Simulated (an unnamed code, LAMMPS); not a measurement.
# Glassy 85GeO2-15Li2O (mol %) (78 atoms): geometry optimisation

Aim: bring glassy 85GeO2-15Li2O (mol %) (78 atoms) to a nearby minimum of the energy and see what moves.

Program: the unnamed code. Level of theory: Kohn-Sham DFT, LDA, PAW (set soft_2), plane waves. Results are calculated unless marked as measured.

**1. Starting point**

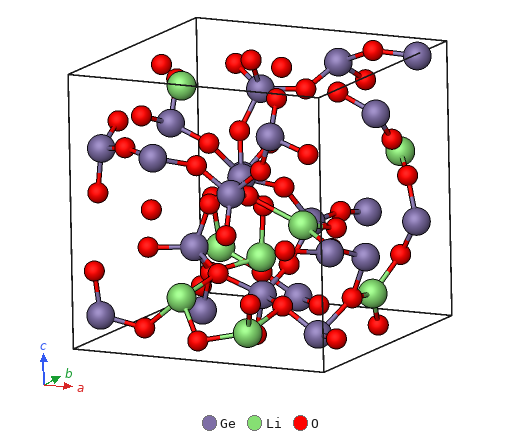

The cell as given, slightly off an axis (germanium purple, lithium green, oxygen red). Bonds to atoms that aren't drawn are left out. Some periodic images of atoms are drawn too.

The cell holds 78 atoms: 22 Ge, 8 Li and 48 O. Its edges and angles: a = 10.441 Å, b = 10.441 Å, c = 10.441 Å, α = 90.0°, β = 90.0°, γ = 90.0°. 78 atoms (22 Ge, 8 Li, 48 O) placed at random at 3.6 g/cm³, melted at 4000 K for 10 ps at fixed volume with the Morse and Coulomb pair potential with partial charges (Pedone, Malavasi, Menziani, Cormack and Segre, J. Phys. Chem. B 110, 11780 (2006)). Quenched from 4000 K to 300 K at 1000 K/ps and fixed volume, held 10 ps at zero pressure.

What the set-up can't give: The quench rate of 1000 K/ps far exceeds what a furnace or splat quench reaches, so expect more defects and frozen-in strain than in a real sample. The network of bonds at the start is that of the classical potential that made the cell. The Brillouin zone is sampled at Γ only, in a cell whose shortest periodic width is 10 Å.

**2. The classical run that made the cell**

A classical potential makes the cell.

This step: classical MD, Morse and Coulomb pair potential with partial charges (Pedone, Malavasi, Menziani, Cormack and Segre, J. Phys. Chem. B 110, 11780 (2006)) (LAMMPS 22 Jul 2025 - Update 4).

File in.lmp:

```
# melt-quench of Ge22Li8O48
units metal
atom_style charge
boundary p p p
region box block 0 10.3772 0 10.3772 0 10.3772
create_box 3 box
mass 1 72.6300   # Ge
mass 2 6.9400   # Li
mass 3 15.9990   # O
create_atoms 1 random 22 619084 NULL overlap 1.5 maxtry 2000
create_atoms 2 random 8 619091 NULL overlap 1.5 maxtry 2000
create_atoms 3 random 48 619098 NULL overlap 1.5 maxtry 2000
pair_style hybrid/overlay pedone 5.5 coul/long 8.0
pair_coeff * * coul/long
pair_coeff 1 3 pedone 0.158118 2.294230 2.261313 5   # Ge-O
pair_coeff 2 3 pedone 0.001114 3.429506 2.681360 1   # Li-O
pair_coeff 3 3 pedone 0.042395 1.379316 3.618701 22   # O-O
set type 1 charge 2.4
set type 2 charge 0.6
set type 3 charge -1.2
kspace_style pppm 1.0e-4
neigh_modify delay 0 every 1 check yes
thermo_style custom step time temp pe press density
thermo_modify norm yes
timestep 0.002
thermo 100
min_style cg
minimize 1e-4 1e-4 200 2000
reset_timestep 0
velocity all create 4000 619085 mom yes dist gaussian
fix lim all nve/limit 0.05
fix lan all langevin 4000 4000 0.2 619086 zero yes
thermo 500
run 1000 post no
# [... 7 lines left out ...]
fix md all nvt temp 4000 300 0.2
run 1850 post no
unfix md
thermo 1666
fix md all npt temp 300 300 0.2 iso 0 0 2
run 5000 post no
unfix md
write_dump all custom glass.dump id type xs ys zs modify sort id
```

On the command line:

```bash
> lmp -in in.lmp -log none -nocite
```

Numbers of over 12 decimals in the logs are rounded to 6 here.

Log:

```text
LAMMPS (22 Jul 2025 - Update 4)
Created orthogonal box = (0 0 0) to (10.3772 10.3772 10.3772)
Created 22 atoms
Created 8 atoms
Created 48 atoms
PPPM initialization ...
  G vector (1/distance) = 0.38690341
  grid = 12 12 12
  estimated relative force accuracy = 4.6469425e-05
   Step          Time           Temp          PotEng         Press         Density
         0   0              0             -1.3377061      557977.8       3.5980139
        71   0.142          0             -14.515052     -27678.735      3.5980139
Minimization stats:
  Stopping criterion = energy tolerance
  Energy initial, next-to-last, final =
     -1.33770607513462  -14.5137174923323  -14.5150521435534
  Force two-norm initial, final = 276.18174 2.2637545
  Iterations, force evaluations = 71 86
   Step          Time           Temp          PotEng         Press         Density
         0   0              4000          -14.515052      10374.702      3.5980139
       500   1              1890.47       -14.328005     -1245.9222      3.5980139
      1000   2              1989.0364     -14.350229      9586.9104      3.5980139
   Step          Time           Temp          PotEng         Press         Density
      1000   2              1989.0364     -14.350229      9586.9104      3.5980139
      1666   3.332          4438.0491     -13.954232      27145.866      3.5980139
      2499   4.998          3884.4742     -14.002445      25883.371      3.5980139
      3332   6.664          3568.52       -13.982502     -13708.88       3.5980139
      4165   8.33           4088.9514     -14.037442      19218.122      3.5980139
      4998   9.996          3825.3905     -14.016414     -9588.1421      3.5980139
      5831   11.662         3422.8875     -13.945952      12205.05       3.5980139
[... 1 line left out ...]
   Step          Time           Temp          PotEng         Press         Density
[... 12 lines left out ...]
   Step          Time           Temp          PotEng         Press         Density
[... 1 line left out ...]
      8330   16.66          302.63205     -14.588499     -2487.1212      3.4972611
      9996   19.992         283.68747     -14.577274     -3645.3305      3.5649962
     11662   23.324         300.02032     -14.583868      3253.2153      3.5421823
     12850   25.7           282.47399     -14.58237      -3251.0797      3.5325778
```

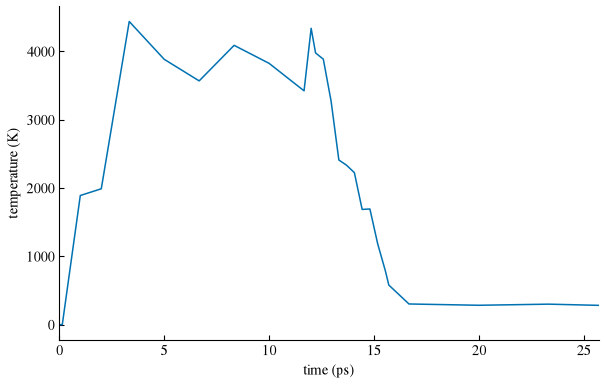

Temperature against time.

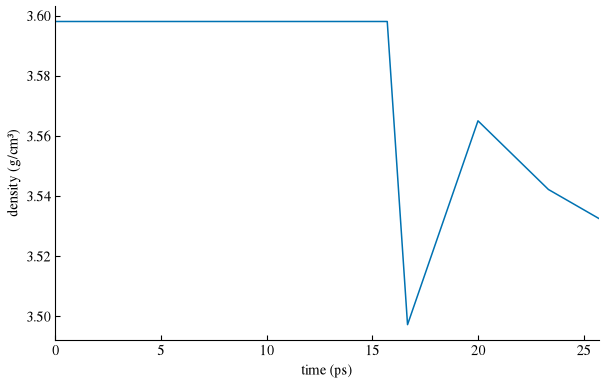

Density, plotted against time.

**3. Single point at the start**

A single point comes first, to see the forces before anything moves.

File input.yaml:

```yaml
crystal:
  lattice:
    - [10.44088, 0.0, 0.0]
    - [0.0, 10.44088, 0.0]
    - [0.0, 0.0, 10.44088]
  atoms:
    - { symbol: Ge, position: [0.6276, 0.64657, 0.38233] }
    - { symbol: Ge, position: [0.27672, 0.79771, 0.48986] }
    - { symbol: Ge, position: [0.04704, 0.15502, 0.70237] }
    - { symbol: Ge, position: [0.44524, 0.46582, 0.56565] }
    - { symbol: Ge, position: [0.20291, 0.61351, 0.03101] }
    - { symbol: Ge, position: [0.9522, 0.15624, 0.39844] }
    - { symbol: Ge, position: [0.4148, 0.94615, 0.02794] }
    - { symbol: Ge, position: [0.0349, 0.71881, 0.67679] }
    - { symbol: Ge, position: [0.47008, 0.57675, 0.86901] }
    - { symbol: Ge, position: [0.32739, 0.00976, 0.72077] }
    - { symbol: Ge, position: [0.99168, 0.75568, 0.39255] }
    - { symbol: Ge, position: [0.94176, 0.45342, 0.32106] }
    - { symbol: Ge, position: [0.55302, 0.17106, 0.57543] }
    - { symbol: Ge, position: [0.80603, 0.3365, 0.0524] }
    - { symbol: Ge, position: [0.536, 0.43499, 0.15373] }
    - { symbol: Ge, position: [0.6871, 0.9675, 0.35717] }
    - { symbol: Ge, position: [0.04989, 0.12025, 0.10185] }
    - { symbol: Ge, position: [0.97164, 0.82501, 0.97912] }
    - { symbol: Ge, position: [0.99585, 0.44934, 0.84824] }
    - { symbol: Ge, position: [0.66861, 0.79968, 0.93627] }
    - { symbol: Ge, position: [0.75131, 0.1001, 0.81579] }
    - { symbol: Ge, position: [0.25929, 0.44959, 0.30091] }
    - { symbol: Li, position: [0.83931, 0.93625, 0.59812] }
    - { symbol: Li, position: [0.13906, 0.8847, 0.19975] }
    - { symbol: Li, position: [0.86484, 0.65128, 0.14057] }
    - { symbol: Li, position: [0.3361, 0.1944, 0.17522] }
    - { symbol: Li, position: [0.33582, 0.2263, 0.94082] }
    - { symbol: Li, position: [0.72656, 0.39028, 0.43199] }
    - { symbol: Li, position: [0.38254, 0.72701, 0.21671] }
    - { symbol: Li, position: [0.61945, 0.15368, 0.07911] }
    - { symbol: O, position: [0.36926, 0.93913, 0.8629] }
    - { symbol: O, position: [0.18599, 0.71897, 0.61645] }
    - { symbol: O, position: [0.58264, 0.07061, 0.44771] }
    - { symbol: O, position: [0.93484, 0.22845, 0.06916] }
    - { symbol: O, position: [0.39118, 0.73534, 0.40227] }
    - { symbol: O, position: [0.54782, 0.84687, 0.03149] }
    - { symbol: O, position: [0.90985, 0.08455, 0.76857] }
    - { symbol: O, position: [0.39552, 0.36711, 0.23245] }
    - { symbol: O, position: [0.5579, 0.57473, 0.51794] }
    - { symbol: O, position: [0.1885, 0.19079, 0.05362] }
    - { symbol: O, position: [0.32933, 0.91303, 0.58874] }
    - { symbol: O, position: [0.01897, 0.80332, 0.81931] }
    - { symbol: O, position: [0.70259, 0.94164, 0.84546] }
    - { symbol: O, position: [0.18172, 0.07737, 0.73266] }
    - { symbol: O, position: [0.31923, 0.45802, 0.46047] }
    - { symbol: O, position: [0.12229, 0.48759, 0.94569] }
    - { symbol: O, position: [0.08255, 0.71338, 0.03657] }
    - { symbol: O, position: [0.03696, 0.30799, 0.77032] }
    - { symbol: O, position: [0.68539, 0.14828, 0.67618] }
    - { symbol: O, position: [0.42559, 0.49606, 0.72837] }
    - { symbol: O, position: [0.94863, 0.77714, 0.55171] }
    - { symbol: O, position: [0.01848, 0.58856, 0.38681] }
    - { symbol: O, position: [0.65777, 0.81626, 0.38812] }
    - { symbol: O, position: [0.10918, 0.38294, 0.30072] }
    - { symbol: O, position: [0.77191, 0.5598, 0.39112] }
    - { symbol: O, position: [0.82418, 0.76895, 0.99816] }
    - { symbol: O, position: [0.03665, 0.10274, 0.2659] }
    - { symbol: O, position: [0.66546, 0.33867, 0.14262] }
    - { symbol: O, position: [0.85614, 0.42799, 0.92006] }
    - { symbol: O, position: [0.43946, 0.12916, 0.67839] }
    - { symbol: O, position: [0.5725, 0.5754, 0.23784] }
    - { symbol: O, position: [0.91123, 0.78427, 0.25945] }
    - { symbol: O, position: [0.68851, 0.04466, 0.21186] }
    - { symbol: O, position: [0.87904, 0.4652, 0.16474] }
    - { symbol: O, position: [0.33675, 0.64734, 0.93507] }
    - { symbol: O, position: [0.99658, 0.56868, 0.7312] }
    - { symbol: O, position: [0.84236, 0.0212, 0.42511] }
    - { symbol: O, position: [0.01288, 0.97519, 0.02951] }
    - { symbol: O, position: [0.25879, 0.57084, 0.18358] }
    - { symbol: O, position: [0.02867, 0.15738, 0.53886] }
    - { symbol: O, position: [0.60415, 0.66873, 0.86053] }
    - { symbol: O, position: [0.14016, 0.82791, 0.39427] }
    - { symbol: O, position: [0.3028, 0.88681, 0.12291] }
    - { symbol: O, position: [0.88327, 0.30564, 0.37787] }
    - { symbol: O, position: [0.54167, 0.3272, 0.53531] }
    - { symbol: O, position: [0.72295, 0.21036, 0.93043] }
    - { symbol: O, position: [0.49109, 0.46852, 0.99737] }
    - { symbol: O, position: [0.44363, 0.10612, 0.04543] }
kpoints:
  mp_grid: { grid: [1, 1, 1] }
hamiltonian:
  xc: lda
scf:
  occupations: { method: fixed }
output:
  forces: true
  stress: true
  populations: true
  dos:
    method: { smearing: { sigma: 0.15 } }
    de: 0.1
    projected: { site_lists: { Ge: [Ge], Li: [Li], O: [O] } }
  eigenvalues: true
```

On the command line:

```bash
> dft run input.yaml --threads 4 --pin off --max-ram 8192MiB --backend cpu --events-out ev --progress --plain --runs-dir out
```

Log:

```text
Engine: dft, aarch64-unknown-linux-gnu
Pseudopotentials: kind: paw
Pseudopotential: Ge, paw, valence charge 14, recommended cutoff 420 eV (normal), Ge.paw
Pseudopotential: Li, paw, valence charge 3, recommended cutoff 420 eV (normal), Li.paw
Pseudopotential: O, paw, valence charge 6, recommended cutoff 420 eV (normal), O.paw
Functional definition: SPW92
  exchange = slater_x
  correlation = pw_c
Crystal: 78 atoms, lattice volume = 1138.181 Å³
Basis set: ecut = 420 eV, 22143 PW (Γ)
Bands: 388, of which v1, the nominal top of the filled ones, is band 310 counted from 1 (309 counted from 0)
Symmetry: 1 space group operations
Space group: P1 (ITA 1), of the structure as read, at distance tolerance 1.0e-4 Å
k-points: 1
Non-local potential: Ge, projectors of the file, l = 0: 2, l = 1: 2, l = 2: 3, l = 3: 1
Non-local potential: Li, projectors of the file, l = 0: 3, l = 1: 2, l = 2: 1
Non-local potential: O, projectors of the file, l = 0: 2, l = 1: 2, l = 2: 1
PAW form: soft (Blöchl's): semilocal exchange-correlation on the pseudo side does not see the compensation charge
PAW frozen core: Ge, regenerated for the run's functional, and the local potential with it (the file was generated under x = pbe(κ = 0.804, μ = 0.219515), c = pbe(β = 0.066725))
PAW frozen core: O, regenerated for the run's functional, and the local potential with it (the file was generated under x = pbe(κ = 0.804, μ = 0.219515), c = pbe(β = 0.066725))
PAW one-centre angular grid: Ge, 590 points (default); XC on 64 Gauss nodes
PAW one-centre angular grid: Li, 110 points (default); XC on 64 Gauss nodes
PAW one-centre angular grid: O, 110 points (default); XC on 64 Gauss nodes
Initial density: superposition of atomic densities (neutral atoms: chi_scale 0, normalization atom), corrected by the library's trained network
Initial wavefunctions: pseudopotential atomic-orbital guess
Functional: x = slater, c = lda
SCF iter   1: F=—  HF=-121009.474544 eV  |F-HF|=—  |Δ(HF+E_count)|=         —  Δρ=1.39e-2  dr2=2.03e0  ethr=1.77e-3  ⟨swp⟩=5.0  Hψ=1279  notcnv=0  defer=75
preconditioner: auto → Resta (q_TF=auto, 2.466 Å⁻¹)  ε∞=2.7  [insulator: Δε(μ)=0.931 eV  Ē_g=20.471 eV  n_scr=256 (ndim 8)  ℏωp=27.1 eV  f_vac=0.247  ε∞_Penn≈2.7]
SCF iter   2: F=—  HF=-121008.877780 eV  |F-HF|=—  |Δ(HF+E_count)|=   5.97e-1  Δρ=3.85e-3  dr2=7.81e-2  ethr=3.27e-4  ⟨swp⟩=2.0  Hψ=581  notcnv=0  defer=76
SCF iter   3: F=—  HF=-121008.848567 eV  |F-HF|=—  |Δ(HF+E_count)|=   2.92e-2  Δρ=1.59e-3  dr2=2.65e-2  ethr=1.26e-5  ⟨swp⟩=2.0  Hψ=628  notcnv=0  defer=76
SCF iter   4: F=—  HF=-121008.842117 eV  |F-HF|=—  |Δ(HF+E_count)|=   6.45e-3  Δρ=9.35e-4  dr2=9.28e-3  ethr=4.27e-6  ⟨swp⟩=2.0  Hψ=628  notcnv=0  defer=76
SCF iter   5: F=—  HF=-121008.839347 eV  |F-HF|=—  |Δ(HF+E_count)|=   2.77e-3  Δρ=1.92e-4  dr2=6.34e-4  ethr=1.50e-6  ⟨swp⟩=2.0  Hψ=528  notcnv=0  defer=76
SCF iter   6: F=—  HF=-121008.839333 eV  |F-HF|=—  |Δ(HF+E_count)|=   1.47e-5  Δρ=1.00e-4  dr2=1.37e-4  ethr=1.02e-7  ⟨swp⟩=2.0  Hψ=558  notcnv=0  defer=74
SCF iter   7: F=—  HF=-121008.839311 eV  |F-HF|=—  |Δ(HF+E_count)|=   2.16e-5  Δρ=4.30e-5  dr2=1.96e-5  ethr=2.21e-8  ⟨swp⟩=2.0  Hψ=660  notcnv=0  defer=72
SCF iter   8: F=—  HF=-121008.840603 eV  |F-HF|=—  |Δ(HF+E_count)|=   1.29e-3  Δρ=1.70e-5  dr2=3.84e-6  ethr=3.16e-9  ⟨swp⟩=2.0  Hψ=467  notcnv=0  defer=72
SCF iter   9: F=—  HF=-121008.840604 eV  |F-HF|=—  |Δ(HF+E_count)|=   9.93e-7  Δρ=6.83e-6  dr2=5.79e-7  ethr=6.19e-10  ⟨swp⟩=2.0  Hψ=462  notcnv=0  defer=72
SCF iter  10: F=—  HF=-121008.840604 eV  |F-HF|=—  |Δ(HF+E_count)|=   2.44e-7  Δρ=4.27e-6  dr2=2.14e-7  ethr=1.61e-11  ⟨swp⟩=13.0  Hψ=1962  notcnv=0
SCF iter  11: F=-121008.840604 eV  HF=-121008.840604 eV  |F-HF|=1.93e-8  |Δ(HF+E_count)|=   3.91e-8  Δρ=1.07e-6  dr2=1.79e-8  ethr=1.61e-11  ⟨swp⟩=4.0  Hψ=1118  notcnv=0
SCF 1 converged in 11 iterations: F = -121008.840604 eV  dr2 = 1.79e-8
  greatest PAW one-centre occupation: 1.000 electrons in one spin orbital (limit 2), on the Li atom at site 29 (counted from 0), in its partial waves of l = 0
SCF converged after 11 iterations
Free energy (F): -121008.840604 eV
Harris-Foulkes:  -121008.840604 eV  (|F-HF|=1.93e-8)
Internal energy: -121008.840604 eV  (E = F + TS)
E sigma→0 (E₀):  -121008.840604 eV
Fermi energy:    4.033061 eV
--- Per-component energies (eV) ---
  E_band       = -6783.110980
  E_kinetic    = 11019.620827
  E_local      = -95291.520953  (includes V_loc(G=0)·N_el)
  E_nonlocal   = 11601.104142
  E_hartree    = 40479.017135
  E_xc         = -5166.753221
  E_vxc        = -5958.175733  (∫ρ·V_xc dr)
  E_paw        = -50098.724429  (= ΣΔE_a)
  E_vpaw       = -9112.302358  (= ΣTr[D̂ρ^β])
  E_aug_tail   = 0.129467  (compensation charges beyond the density's cutoff)
  E_ewald      = -33598.348980
  E_core_change = 46.635408  (= ΣΔE_core)
  E_smearing   = -0.000000  (= −TS)
  E_closure    = -0.000000  (closes the sum)
  Σ components = -121008.840604   (vs F -121008.840604, Δ=0.00e0)
--- Forces (eV/Å), atoms counted from 1 ---
  atom   1  Ge     1.18867231    -0.25341485     0.76031483
  atom   2  Ge    -2.30319145    -1.22033973     1.14706272
  atom   3  Ge    -2.71493615     2.30756869     0.90565869
  atom   4  Ge     0.99448753     0.39812774    -0.72851442
  atom   5  Ge     1.07304168    -3.40026511    -2.03901398
  atom   6  Ge    -1.69112664    -2.43437902    -1.66138265
  atom   7  Ge    -0.37133710     1.81685355    -1.45418758
  atom   8  Ge     1.27307272    -1.13687791     1.70035684
  atom   9  Ge    -1.17410110    -1.01406628     0.65800216
  atom  10  Ge     1.85597888    -0.99890165    -0.20033678
  atom  11  Ge    -0.38863195    -1.71889415    -0.47484035
  atom  12  Ge     1.16832098     1.87184890    -1.02430518
  atom  13  Ge     2.14139135    -2.57453219    -0.32289705
  atom  14  Ge     3.33331932    -1.05667707    -0.97060922
[...]
atom  77  O      0.27257367    -0.77050461    -0.37793035
  atom  78  O      0.43876670     1.50608583     0.32658835
  max |Σ_I F_I| component: 4.83e-5 eV/Å
--- Stress (GPa, compression-positive) ---
        0.276524      -1.327181       0.361152
       -1.327181      -1.431708      -1.614055
        0.361152      -1.614055      -2.129951
  P = ⅓ Tr σ = -1.0950 GPa (-10.950 kbar)
--- Band table (eV) ---
  k-point 0: bands = ["-40.4510", "-40.1061", "-39.9729", "-39.5004", [... 372 levels ...], "12.3168", "12.3294", "12.3714", "12.4176", "12.5102", "12.5732", "12.6178", "12.6700", "12.7279", "12.7533", "12.7649", "12.8966"]
--- Löwdin populations: 78 sites ---
  site symbol       q [e]
     0     Ge     12.5025
     1     Ge     12.4690
     2     Ge     12.3993
[...]
77      O      6.9904
  spilling = 0.005677 (of n_electrons = 620.000000)
```

Run time: 22 s. Hardware: 4 threads of Arm Neoverse V1, shared host; peak memory 1.4 GiB.

The column dr2 measures how far the density is from self-consistency, as an energy; F and HF (Harris–Foulkes) agree once it is small.

Read from the output:

```yaml
free_energy: -121008.8406 eV
free_energy_per_atom: -1551.3954 eV/atom
scf_cycles: 11
pressure: -1.095 GPa
r_m_s_force_component: 1.256 eV/Å
longest_force: 6.372 eV/Å
fermi_energy: 4.033 eV
spacing_of_highest_filled_and_lowest_empty_level: 0.6692 eV
spilling_of_the_projection: 0.005677
```

The r.m.s. force component of 1.3 eV/Å and the pressure of -1.1 GPa set the starting point.

Neighbours are counted within 2.17 Å (O-Ge), 2.27 Å (O-Li).

Length of the force by element and coordination:

| element | coordination | atoms | mean length of the force (eV/Å) | spread | least | most |
| --- | --- | --- | --- | --- | --- | --- |
| Ge | all | 22 | 2.69 | 1.25 | 0.556 | 6.37 |
| Ge | 4 | 21 | 2.65 | 1.26 | 0.556 | 6.37 |
| Ge | 5 | 1 | 3.63 | 0 | 3.63 | 3.63 |
| Li | all | 8 | 0.684 | 0.192 | 0.386 | 0.970 |
| Li | 2 | 4 | 0.619 | 0.216 | 0.386 | 0.970 |
| Li | 3 | 3 | 0.679 | 0.0713 | 0.585 | 0.758 |
| Li | 4 | 1 | 0.961 | 0 | 0.961 | 0.961 |
| O | all | 48 | 1.68 | 0.870 | 0.293 | 4.43 |
| O | 2 | 35 | 1.62 | 0.865 | 0.585 | 4.43 |
| O | 3 | 12 | 1.84 | 0.901 | 0.293 | 3.55 |
| O | 4 | 1 | 1.60 | 0 | 1.60 | 1.60 |

(Part 1 of 3 ends here.)

[Logs are printed without paths, hosts, clocks, repeated set-up lines and the standing remarks that a program may print on its own settings, such as how far it seeks lower states.]

[Hosts, paths, dates, database ids (printed as entryN), source tags and the programs' standing remarks are cut or masked in the printed files.]
